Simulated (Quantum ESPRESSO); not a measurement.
# Neighbours in Cr₂CdS₄, shell by shell

Cr₂CdS₄ in the cubic space group Fd3̄m; a = 10.047 Å. The picture shows the structure after relaxing cell and atoms with LDA in Quantum ESPRESSO.

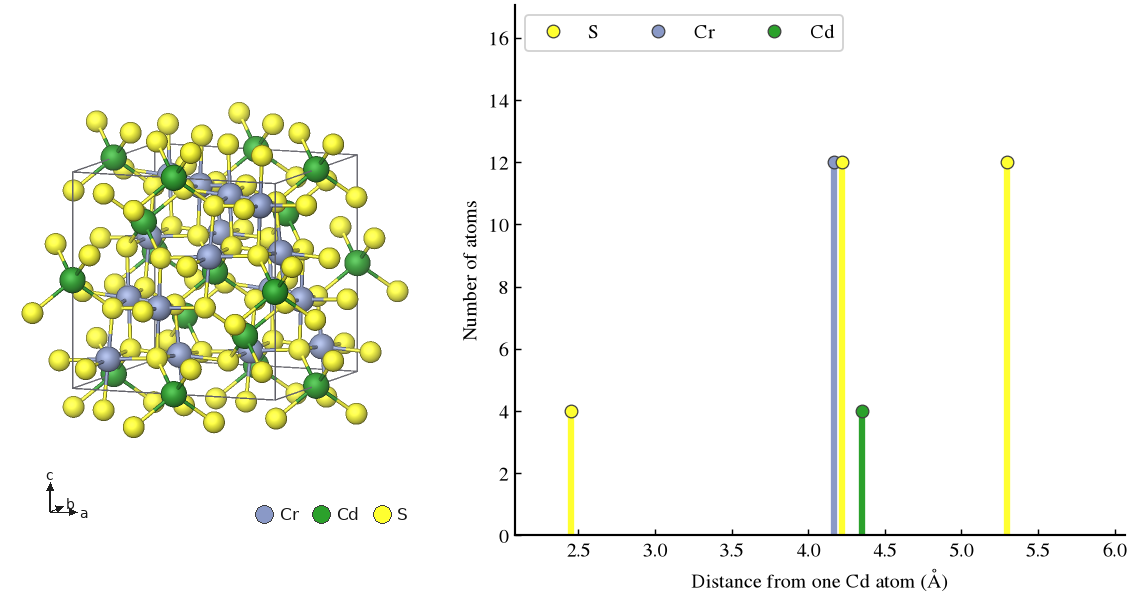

Counting outward from one Cd, the atoms come in shells: 4 S at 2.45 Å, 12 Cr at 4.17 Å, 12 S at 4.22 Å and 4 Cd at 4.35 Å. These are the distances at which a pair distribution function of the crystal peaks. The nearest other Cd atoms lie 4.35 Å away, 1.77 times as far as the first shell.

```
distance (Å)  element  atoms
       2.452        S      4
       4.165       Cr     12
       4.222        S     12
       4.350       Cd      4
       5.295        S     12
```

Measured cost: 8.9 min on 8 MPI ranks of Arm Neoverse V1, shared host (Quantum ESPRESSO's pw.x, cell relaxation, LDA, spin-polarised, Cr2CdS4, 14 atoms, k-mesh 4×4×4, cutoff 612.3 eV).

[This study's Quantum ESPRESSO runs used version 7.5.]
